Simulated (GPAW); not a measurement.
**Quasiparticle gap of CsI (Fm-3m) in GPAW**

How does a plane-wave GW calculation on CsI (Fm-3m) run from the first input to the gap?

Method: LDA and many-body steps on it, plane waves, in GPAW 26.7.0.

## (1) Set-up

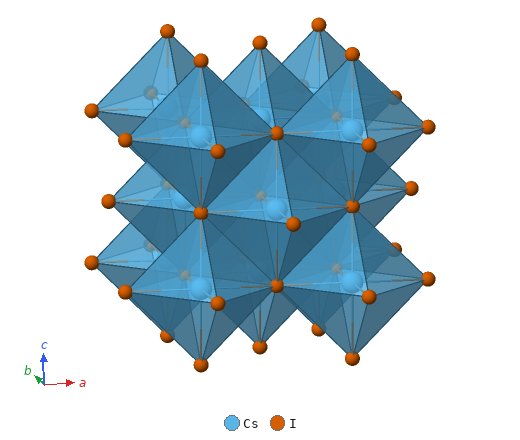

The starting structure, seen slightly off an axis (caesium blue, iodine orange). This picture shows the conventional cell, with its axes. Some periodic images of atoms are drawn too.

Coordinates:

```cif
data_structure
_symmetry_space_group_name_H-M 'Fm-3m'
_symmetry_Int_Tables_number 225
_cell_length_a 7.8102
_cell_length_b 7.8102
_cell_length_c 7.8102
_cell_angle_alpha 90.000
_cell_angle_beta 90.000
_cell_angle_gamma 90.000
_cell_volume 476.41
loop_
_atom_site_label
_atom_site_type_symbol
_atom_site_symmetry_multiplicity
_atom_site_Wyckoff_symbol
_atom_site_fract_x
_atom_site_fract_y
_atom_site_fract_z
_atom_site_occupancy
Cs1 Cs 4 a 0.00000 0.00000 0.00000 1
I1 I 4 b 0.50000 0.00000 0.00000 1
```

The cell and positions are those that the Materials Project relaxed with its own functionals (PBE, PBE+U or r2SCAN), kept fixed. This is not the form that CsI usually takes at ambient conditions. Spin-orbit coupling is left out unless a step names it.

## (2) Ground state

This step: GPAW 26.7.0; DFT, LDA, plane waves, PAW.

The ground-state density comes first.

The input, run.py:

```python
import json
import numpy as np
from gpaw.mpi import world
from ase import Atoms
from gpaw import GPAW, PW, FermiDirac

atoms = Atoms(['Cs', 'I'],
    cell=[[0.0000000000, 3.9050812520, 3.9050812520],
      [3.9050812520, 0.0000000000, 3.9050812520],
      [3.9050812520, 3.9050812520, 0.0000000000]],
    scaled_positions=[[0.0000000000, 0.0000000000, 0.0000000000],
      [0.5000000000, 0.5000000000, 0.5000000000]],
    pbc=(True, True, True))
calc = GPAW(mode=PW(450),
    xc='LDA',
    kpts={'size': (6, 6, 6), 'gamma': True},
    occupations=FermiDirac(0.001),
    nbands=-7,
    convergence={'density': 1e-6, 'bands': -3},
    maxiter=100,
    txt='gs.txt')
atoms.calc = calc
res = {'energy': atoms.get_potential_energy()}
kpts = calc.get_ibz_k_points()
res['kpts'] = kpts
res['eigenvalues'] = [calc.get_eigenvalues(kpt=k) for k in range(len(kpts))]
res['n_electrons'] = calc.get_number_of_electrons()
calc.write('gs.gpw')

if world.rank == 0:
    with open('result.json', 'w') as f:
        json.dump(res, f, default=lambda x: x.tolist())
```

Command:

```console
$ mpirun -n 4 gpaw python run.py
```

Numbers of over 12 decimals in the logs are rounded to 6 here.

Log:

```text
__  _  _
 | _ |_)|_||  |
 |__||  | ||/\| - 26.7.0

Input parameters:
  mode=PW(ecut=450.000000),
  convergence={'density': 1e-06, 'bands': -3},
  kpts=MonkhorstPack(size=(6, 6, 6), gamma=True),
  maxiter=100,
  nbands=-7,
  occupations=Occupations(name='fermi-dirac', width=0.001, fixmagmom=False),
  xc=XC(name='LDA')
  [... matrices ...]
Diagonalizing LCAO Hamiltonian
Converting LCAO to pw mode

                   I

       Cs

Atoms  # Å, Bohr magnetons
|   | symbol |        x |        y |        z |    initial magnetic moments |
| 0 |     Cs | 0.000000 | 0.000000 | 0.000000 | ( 0.0000,  0.0000,  0.0000) |
| 1 |      I | 3.905081 | 3.905081 | 3.905081 | ( 0.0000,  0.0000,  0.0000) |

Unit cell  # Å
| periodic |        x |        y |        z |  lengths |    angles |
|      yes | 0.000000 | 3.905081 | 3.905081 | 5.522619 | 60.000000 |
|      yes | 3.905081 | 0.000000 | 3.905081 | 5.522619 | 60.000000 |
|      yes | 3.905081 | 3.905081 | 0.000000 | 5.522619 | 60.000000 |

Number of symmetries: 48
Symmetry operations  # r_c * U_cc + t_c -> r_c
|    | kind |            matrix            |
|  0 |  σ   |  1, 0, 0,  1, 0,-1,  1,-1, 0 |
|  1 |  C2  |  1, 0, 0,  1,-1, 0,  1, 0,-1 |
|  2 |  E   |  1, 0, 0,  0, 1, 0,  0, 0, 1 |
|  3 |  σ   |  1, 0, 0,  0, 0, 1,  0, 1, 0 |
|  4 |  C4  |  1, 0,-1,  1, 0, 0,  1,-1, 0 |
|  5 |  S6  |  1, 0,-1,  1,-1, 0,  1, 0, 0 |
|  6 |  σ   |  1, 0,-1,  0, 1,-1,  0, 0,-1 |
|  7 |  C3  |  1, 0,-1,  0, 0,-1,  0, 1,-1 |
|  8 |  S6  |  1,-1, 0,  1, 0, 0,  1, 0,-1 |
|  9 |  C4  |  1,-1, 0,  1, 0,-1,  1, 0, 0 |
| 10 |  C3  |  1,-1, 0,  0,-1, 1,  0,-1, 0 |
| 11 |  σ   |  1,-1, 0,  0,-1, 0,  0,-1, 1 |
| 12 |  σ   |  0, 1, 0,  1, 0, 0,  0, 0, 1 |
| 13 |  C4  |  0, 1, 0,  0, 1,-1, -1, 1, 0 |
| 14 |  C3  |  0, 1, 0,  0, 0, 1,  1, 0, 0 |
| 15 |  S6  |  0, 1, 0, -1, 1, 0,  0, 1,-1 |
| 16 |  C2  |  0, 1,-1,  1, 0,-1,  0, 0,-1 |
| 17 |  σ   |  0, 1,-1,  0, 1, 0, -1, 1, 0 |
| 18 |  S4  |  0, 1,-1,  0, 0,-1,  1, 0,-1 |
| 19 |  C4  |  0, 1,-1, -1, 1, 0,  0, 1, 0 |
| 20 |  C3  |  0, 0, 1,  1, 0, 0,  0, 1, 0 |
| 21 |  σ   |  0, 0, 1,  0, 1, 0,  1, 0, 0 |
| 22 |  S6  |  0, 0, 1,  0,-1, 1, -1, 0, 1 |
| 23 |  C4  |  0, 0, 1, -1, 0, 1,  0,-1, 1 |
| 24 |  S4  |  0, 0,-1,  1, 0,-1,  0, 1,-1 |
| 25 |  C3  |  0, 0,-1,  0, 1,-1,  1, 0,-1 |
| 26 |  C2  |  0, 0,-1,  0,-1, 0, -1, 0, 0 |
| 27 |  S6  |  0, 0,-1, -1, 0, 0,  0,-1, 0 |
| 28 |  S4  |  0,-1, 1,  1,-1, 0,  0,-1, 0 |
| 29 |  C4  |  0,-1, 1,  0, 0, 1, -1, 0, 1 |
| 30 |  C2  |  0,-1, 1,  0,-1, 0,  1,-1, 0 |
| 31 |  σ   |  0,-1, 1, -1, 0, 1,  0, 0, 1 |
| 32 |  C3  |  0,-1, 0,  1,-1, 0,  0,-1, 1 |
| 33 |  S6  |  0,-1, 0,  0, 0,-1, -1, 0, 0 |
| 34 |  S4  |  0,-1, 0,  0,-1, 1,  1,-1, 0 |
| 35 |  C2  |  0,-1, 0, -1, 0, 0,  0, 0,-1 |
| 36 |  C2  | -1, 1, 0,  0, 1, 0,  0, 1,-1 |
| 37 |  S6  | -1, 1, 0,  0, 1,-1,  0, 1, 0 |
| 38 |  S4  | -1, 1, 0, -1, 0, 1, -1, 0, 0 |
| 39 |  C3  | -1, 1, 0, -1, 0, 0, -1, 0, 1 |
| 40 |  S6  | -1, 0, 1,  0, 0, 1,  0,-1, 1 |
| 41 |  C2  | -1, 0, 1,  0,-1, 1,  0, 0, 1 |
| 42 |  C3  | -1, 0, 1, -1, 1, 0, -1, 0, 0 |
| 43 |  S4  | -1, 0, 1, -1, 0, 0, -1, 1, 0 |
| 44 |  C2  | -1, 0, 0,  0, 0,-1,  0,-1, 0 |
| 45 |  i   | -1, 0, 0,  0,-1, 0,  0, 0,-1 |
| 46 |  σ   | -1, 0, 0, -1, 1, 0, -1, 0, 1 |
| 47 |  C2  | -1, 0, 0, -1, 0, 1, -1, 1, 0 |

BZ-sampling:
  Number of BZ points: 216
  Number of IBZ points: 16

  Monkhorst-Pack size: [6, 6, 6]
  Monkhorst-Pack shift: [0.083333, 0.083333, 0.083333]

K-points  # in reciprocal-cell coordinates
|     |                                coordinates |     weight |
|   0 | (  0.00000000,   0.00000000,   0.00000000) | 0.00462963 |
|   1 | (  0.16666667,   0.16666667,   0.00000000) | 0.02777778 |
|   2 | (  0.16666667,   0.16666667,   0.16666667) | 0.03703704 |
|   3 | (  0.33333333,   0.16666667,   0.16666667) | 0.05555556 |
|   4 | (  0.33333333,   0.33333333,  -0.33333333) | 0.05555556 |
|   5 | (  0.33333333,   0.33333333,   0.00000000) | 0.02777778 |
|   6 | (  0.33333333,   0.33333333,   0.16666667) | 0.11111111 |
|   7 | (  0.33333333,   0.33333333,   0.33333333) | 0.03703704 |
|   8 | (  0.50000000,   0.33333333,  -0.33333333) | 0.11111111 |
|   9 | (  0.50000000,   0.33333333,  -0.16666667) | 0.05555556 |
| ... |                                            |            |
|  15 | (  0.50000000,   0.50000000,   0.50000000) | 0.01851852 |

Plane wave coefficients: 2637
Cutoff: 450.000000 eV

Spin-components: 1 (collinear spins)
Bands:           15
Projectors:      10
Spin-degeneracy: 2
Datatype:        complex128

  Storage: CPU
  Wave functions: 10_126_080 bytes (2_531_520 per core)
  Projectors: 14_176_512 bytes (3_544_128 per core)
  [... matrices ...]
Parallelization:
  kpt:    4
  domain: 1
  band:   1

Density:
  Valence electrons: 16.0
  Components: 1
  Grid points: [28 28 28]
  Charge: 0.0  # |e|

Potential:
  Grid points: [28 28 28]

species:
  Cs:
    name:    Caesium
    Z:       55.0
    valence: 9
    core:    46
    charge:  0.0  # [|e|]
    compensation charges:
      type: gauss
      rc: 0.33  # [Å]
      lmax: 2
    cutoffs:
      filter: 2.06  # [Å]
      core: 2.51  # [Å]
    projectors
    | kind |    occ | energy [eV] | rcut [Å] |
    |   5s |  2.000 |     -26.872 |    1.164 |
    |   6s |  1.000 |      -2.224 |    1.164 |
    |   5p |  6.000 |     -13.611 |    1.058 |
    |    p |        |      13.601 |    1.058 |
    |    d |        |       0.000 |    1.058 |

    Using partial waves for Cs as LCAO basis

  I:
    name:    Iodine
    Z:       53.0
    valence: 7
    core:    46
    charge:  0.0  # [|e|]
    compensation charges:
      type: gauss
      rc: 0.37  # [Å]
      lmax: 2
    cutoffs:
      filter: 2.06  # [Å]
      core: 2.90  # [Å]
    projectors
    | kind |    occ | energy [eV] | rcut [Å] |
    |   5s |  2.000 |     -17.626 |    1.164 |
    |   5p |  5.000 |      -7.241 |    1.164 |
    |    s |        |       9.585 |    1.164 |
    |    p |        |      19.970 |    1.164 |
    |    d |        |       0.000 |    1.164 |

    Using partial waves for I as LCAO basis

Reference energy: -405017.750494  # eV

eigensolver:
  PPCG
  Converge bands: -3
  niter=2

density mixing:
  MSR1-Mixer
  Pratt-step length: 0.05
  Maximum mixing coefficient: 0.75
  Old densities: 10
  SVD Regularization: 0.005
  Good broyden scale: 1.0
  Trust region scale: 1.0
  Backstep threshold: 4.0
  History deletion threshold: 6.0
  Fourier metric: weight=20.0, sigma=0.015

occupation numbers:
  Fermi-Dirac:
    width: 0.0010  # eV

poisson solver:
  ecut: 3600.000000  # eV

xc functional:
  name: None

Initialization done in: 0.776 s

convergence criteria:
- Maximum integral of absolute [dens]ity change: 1e-06 electrons / valence electron
- Maximum [total energy] change in last 3 cyles: 0.0005 eV / valence electron
- Maximum integral of absolute [eigenst]ate change: 4e-08 eV^2 / valence electron
maximum number of iterations: 100

SCF iterations
|iter     |     time |      energy | eigst |  dens |
|iter:   1|  |   -6.245391 | +1.34 |       |
|iter:   2|  |   -6.209400 | +0.21 | -1.26 |
|iter:   3|  |   -6.028203 | -0.38 | -1.29 |
|iter:   4|  |   -6.024765 | -1.36 | -1.80 |
|iter:   5|  |   -6.024466c| -1.76 | -2.26 |
|iter:   6|  |   -6.024475c| -3.17 | -2.92 |
|iter:   7|  |   -6.024476c| -3.87 | -3.58 |
|iter:   8|  |   -6.024476c| -4.37 | -4.43 |
|iter:   9|  |   -6.024476c| -4.95 | -5.30 |
|iter:  10|  |   -6.024476c| -5.57 | -5.70 |
|iter:  11|  |   -6.024476c| -6.30 | -6.66c|
|iter:  12|  |   -6.024476c| -6.80 | -7.19c|
|iter:  13|  |   -6.024476c| -7.49c| -7.44c|

Converged in 13 steps
SCF loop duration: 3.103 s (0.239 s/step)
Energy contributions relative to reference atoms: (reference = -405017.750494)
  [... matrices ...]
Energy contributions:
  Kinetic:           4.645667
  Coulomb:          -4.920618
  Zero:             -0.055993
  External:          0.000000
  Xc:               -5.693532
  Entropy:          -0.000000
  Spinorbit:         0.000000
  ----------------------------
  Free energy:      -6.024476
  Extrapolated:     -6.024476

dipole moment: (-43.980069, -43.980069, -43.980069)  # |e|*Ang

Fermi level: 1.962
Eigenvalues  # (at kpt = [0.000, 0.000, 0.000])
| band index |      eig [eV] | occ [0-2] |
|          0 |       -19.571 |     2.000 |
|          1 |        -9.884 |     2.000 |
|          2 |        -6.327 |     2.000 |
|          3 |        -6.327 |     2.000 |
|          4 |        -6.327 |     2.000 |
|          5 |         0.392 |     2.000 |
|          6 |         0.392 |     2.000 |
|          7 |         0.392 |     2.000 |
|          8 |         3.934 |     0.000 |
|          9 |         5.880 |     0.000 |
|         10 |         5.880 |     0.000 |
|         11 |         5.880 |     0.000 |
|         12 |         6.489 |     0.000 |
|         13 |         6.489 |     0.000 |
|         14 |         8.869 |     0.000 |

Gap: 3.542 eV
Transition (v -> c):
  (s=0, k=0, n=7, [0.00, 0.00, 0.00]) -> (s=0, k=0, n=8, [0.00, 0.00, 0.00])
No difference between direct/indirect transitions
# Writing to gs.gpw (mode='')
  [... matrices ...]
```

Run time: 5.4 s. Hardware: 4 MPI ranks of Arm Neoverse V2, shared host; peak memory 0.66 GiB; 21 s of CPU time.

Numbers from this step:

* total energy: -6.024 eV
* gap: 3.542 eV
* k of the valence top: 0, 0, 0
* k of the conduction bottom: 0, 0, 0
* least direct gap: 3.542 eV

The gap is direct, at Γ.

## (3) Empty states on the mesh, 4×4×4 mesh, 151 bands

The sums over transitions need many empty states on a uniform mesh; this step solves for them.

The input, run.py:

```python
import json
import numpy as np
from gpaw.mpi import world
from gpaw import GPAW

calc = GPAW('gs.gpw').fixed_density(kpts={'size': (4, 4, 4), 'gamma': True},
    nbands=176,
    convergence={'bands': 151},
    txt='nscf.txt')
calc.write('full.gpw', mode='all')
res = {}
kpts = calc.get_ibz_k_points()
res['kpts'] = kpts
res['eigenvalues'] = [calc.get_eigenvalues(kpt=k) for k in range(len(kpts))]
res['n_electrons'] = calc.get_number_of_electrons()

if world.rank == 0:
    with open('result.json', 'w') as f:
        json.dump(res, f, default=lambda x: x.tolist())
```

Command:

```console
$ mpirun -n 4 gpaw python run.py
```

Log:

```text
Diagonalizing LCAO Hamiltonian
Converting LCAO to pw mode
convergence criteria:
- Maximum integral of absolute [eigenst]ate change: 4e-08 eV^2 / valence electron
maximum number of iterations: 100

SCF iterations
|iter     |     time |      energy | eigst |  dens |
|iter:   1|  |             | +4.42 |       |
|iter:   2|  |             | +3.24 |       |
|iter:   3|  |             | +2.12 |       |
[...]
|iter:  14|  |             | -6.93 |       |
|iter:  15|  |             | -7.27 |       |
|iter:  16|  |             | -7.59c|       |
SCF steps: 16
  __  _  _
 | _ |_)|_||  |
 |__||  | ||/\| - 26.7.0

Input parameters:
  mode=PW(ecut=450.000000),
  convergence={'bands': 151},
  gpts=array([28, 28, 28]),
  kpts=MonkhorstPack(size=(4, 4, 4), gamma=True),
  maxiter=100,
  nbands=176,
  occupations=Occupations(name='fermi-dirac', width=0.001, fixmagmom=False),
  parallel={},
  xc=XC(name='LDA')
# Writing to full.gpw (mode='all')
  [... matrices ...]

timing:  # [seconds]
  Total: 0.035  # ━━━━━━━━━━━━━━━━━━━━━━━━━━━━━━━━━━━━━━━━━━━━━━━━━━━━━━━━━━━
```

It took 28 s on 4 MPI ranks; peak memory 0.84 GiB.

Numbers from this step:

```
gap                                                           : 3.542 eV
k of the valence top                                          : 0, 0, 0
k of the conduction bottom                                    : 0, 0, 0
least direct gap                                              : 3.542 eV
k points computed                                             : 8
lowest point of the top converged band, above the valence top : 61.3861 eV
```

On this mesh the gap is 3.542 eV.

## (4) Screening and self-energy, 4×4×4 mesh, 141 bands, screening to 65 eV

Now the one-shot GW correction: screening in the RPA, then the self-energy of the levels asked for.

This step: G0W0 on LDA, plane waves, PAW.

The input, run.py:

```python
import json
import numpy as np
from gpaw.mpi import world
from gpaw.response.g0w0 import G0W0

gw = G0W0('full.gpw',
    filename='gw',
    kpts=[0],
    bands=(6, 10),
    ecut=65,
    nbands=141,
    integrate_gamma='WS',
    ppa=True)
gw.calculate()
res = {mode: {k: v for k, v in r.items() if k != 'sigma_eskwn'}
       for mode, r in gw.all_results.items()}

if world.rank == 0:
    with open('result.json', 'w') as f:
        json.dump(res, f, default=lambda x: x.tolist())
```

Command:

```console
$ mpirun -n 4 gpaw python run.py
```

Log:

```text
Using integrator: PointIntegrator
FrequencyGridDescriptor(from 0.000+0.000j to 0.000+27.211j eV, 2 points)
Nonperiodic BCs:  [False False False]
Using integrator: PointIntegrator
FrequencyGridDescriptor(from 0.000+0.000j to 0.000+27.211j eV, 2 points)
Nonperiodic BCs:  [False False False]
  ___  _ _ _
 |   || | | |
 | | || | | |
 |__ ||_____|
 |___|

BZ k-points: Symmetries present (total): 48

  [... matrices ...]
64 k-points: 4 x 4 x 4 Monkhorst-Pack grid + [1/8,1/8,1/8]
8 k-points in the irreducible part of the Brillouin zone
       k-points in crystal coordinates                weights
   0:     0.00000000    0.00000000    0.00000000          1/64
   1:     0.25000000    0.25000000    0.00000000          6/64
   2:     0.25000000    0.25000000    0.25000000          8/64
   3:     0.50000000    0.25000000   -0.25000000          6/64
   4:     0.50000000    0.25000000    0.25000000         12/64
   5:     0.50000000    0.50000000    0.00000000          3/64
   6:     0.50000000    0.50000000    0.25000000         24/64
   7:     0.50000000    0.50000000    0.50000000          4/64

Distributing spins, k-points and bands (1 x 1 x 4) over 4 processes
Number of blocks: 1

Quasi particle states:
k-points (IBZ indices): [0]
Band range: (6, 10)
  [... matrices ...]
Computational parameters:
Plane wave cut-off: 65 eV
Number of bands: 141
Coulomb cutoff: None
Broadening: 0.1 eV

fxc modes: GW
Kernel: RPA
Using Godby-Needs plasmon-pole approximation:
  Fitting energy: i*E0, E0 = 1.000 Hartree
Summing all q:

Calculating screened Coulomb potential
No Coulomb truncation
FrequencyGridDescriptor(from 0.000+0.000j to 0.000+27.211j eV, 2 points)
Removing empty qpoint cache files...

Calculating chi0 body with:
    Ground state adapter containing:
    Number of spins: 1
    Number of kpoints: 64
    Number of irreducible kpoints: 8
    Number of completely occupied states: 8
    Number of partially occupied states: 8
    Occupied states memory: 2.6796875 M / cpu

    Linear response parametrization:
    q_c: [0.0, 0.0, 0.0]
    Number of frequency points: 2
    Planewave cutoff: 65.0
    Number of bands: 141
    Number of planewaves: 137
    Broadening (eta): 1e-06
    comm.size: 4
    kncomm.size: 4
    blockcomm.size: 1

    Memory estimate of potentially large arrays:
        chi0_wGG: 0.572784 M / cpu
Integrating chi0 body.

Symmetries of q_c:
    Direct symmetries (Uq -> q): 48
    Indirect symmetries (TUq -> q): 0
In total 48 allowed symmetries.

  [... matrices ...]
8 groups of equivalent kpoints. 87.5% reduction.

Integral kind: response function
Integrating chi0 head and wings.

Symmetries of q_c:
    Direct symmetries (Uq -> q): 48
    Indirect symmetries (TUq -> q): 0
In total 48 allowed symmetries.

  [... matrices ...]
8 groups of equivalent kpoints. 87.5% reduction.

Integral kind: response function wings

Calculating chi0 body with:
    Ground state adapter containing:
    Number of spins: 1
    Number of kpoints: 64
    Number of irreducible kpoints: 8
    Number of completely occupied states: 8
    Number of partially occupied states: 8
    Occupied states memory: 2.6796875 M / cpu

    Linear response parametrization:
[... the further q-points ...]

Results:
f:      Occupation numbers
eps:     KS-eigenvalues [eV]
vxc:     KS vxc [eV]
exx:     Exact exchange [eV]
sigma:   Self-energies [eV]
dsigma:  Self-energy derivatives
Z:       Renormalization factors
qp:      QP-energies [eV]

k-point 0 (0): (0.000, 0.000, 0.000)                GW
band       f     eps     vxc     exx   sigma  dsigma       Z      qp
                                                                   GW
   6   1.000   0.392 -14.090 -16.989   1.497  -0.223   0.818  -0.755
   7   1.000   0.392 -14.090 -16.989   1.497  -0.223   0.818  -0.755
   8   0.000   3.934  -7.595  -3.806  -2.683  -0.158   0.863   4.889
   9   0.000   5.880  -7.699  -3.516  -2.876  -0.173   0.853   6.994
```

The job ended after 32 s (4 MPI ranks; peak memory 1.3 GiB).

This step gave:

* G0W0 gap on the points computed: 5.644 eV
* least direct G0W0 gap on the computed points: 5.644 eV
* Z at the valence top: 0.8177
* Z at the conduction bottom: 0.8633
* starting gap on the mesh: 3.542 eV
* k of the valence top: 0, 0, 0
* k of the conduction bottom: 0, 0, 0

The gap on the mesh goes from 3.54 eV to 5.64 eV, a correction of +2.10 eV.

Limits: finite bands, cutoff and mesh; no spin-orbit coupling. v1 is the top filled band, c1 the lowest empty one. Levels before and after the correction, in eV, zero at the valence-band top of each column:

```csv
,conduction bottom,valence top
Kohn-Sham,3.54,0.00
G0W0,5.64,0.00
```

```csv
,level,energy (eV)
Kohn-Sham,Γ v2-v1,0.000
Kohn-Sham,Γ c1,3.542
Kohn-Sham,Γ c2,5.488
G0W0,Γ v2-v1,0.000
G0W0,Γ c1,5.644
G0W0,Γ c2,7.749
```

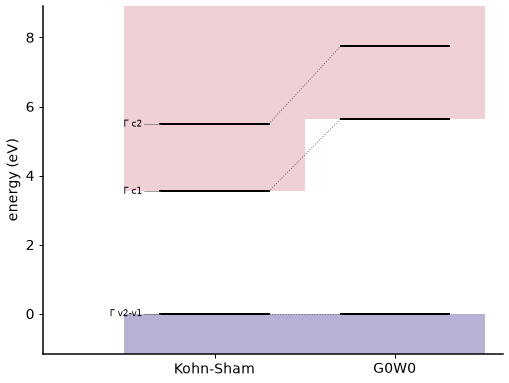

Levels before and after the correction. Shaded: valence and conduction bands.

## (5) Where the time went

Times are wall times on 4 MPI ranks of Arm Neoverse V2, shared host, good to a factor of about two.

```csv
step,time,share,memory (GiB)
ground state,5.4 s,8 %,0.66
empty states on the mesh,28 s,43 %,0.84
screening and self-energy,32 s,49 %,1.3
```

## (6) What came out

| Property | Result |
| --- | --- |
| LDA gap | 3.54 eV, direct |
| G0W0 gap on the mesh | 5.64 eV |
| GW settings | 4×4×4 mesh, 141 bands, screening to 65 eV, Godby-Needs plasmon pole |
| known limits | not at the basis limit; no spin-orbit coupling |

In words: G0W0 moves the gap on the mesh from 3.54 eV to 5.64 eV (+2.10 eV), with Z of 0.82 and 0.86 at the edges. Only 1 of the mesh's irreducible points was corrected, so a valley elsewhere could overtake. Bands and cutoff are finite, so the gap is not at the basis limit. The miss can reach some tenths of an eV and take either sign; the mesh is an error of its own. These stock PAW sets were not made for GW; the filled d or f shell of I lies in the frozen core, which bears on start and correction. In the G0W0 run levels were corrected at 1 k point alone, so a gap called «on the mesh» is the least over those, and an edge elsewhere would be missed. The many-body steps are scalar-relativistic: spin-orbit coupling is not in them.

[Paths, hosts, dates, memory and timing lines, banners, echoed tables and standing remarks are left out of the program output.]

[Logs are printed without paths, hosts, clocks, repeated set-up lines and the standing remarks that a program may print on its own settings, such as how far it seeks lower states.]

[Runs of the session that timed out or met a known fault of the program may be left out.]

[Hosts, paths, dates, database ids (printed as entryN), source tags and the programs' standing remarks are cut or masked in the printed files.]
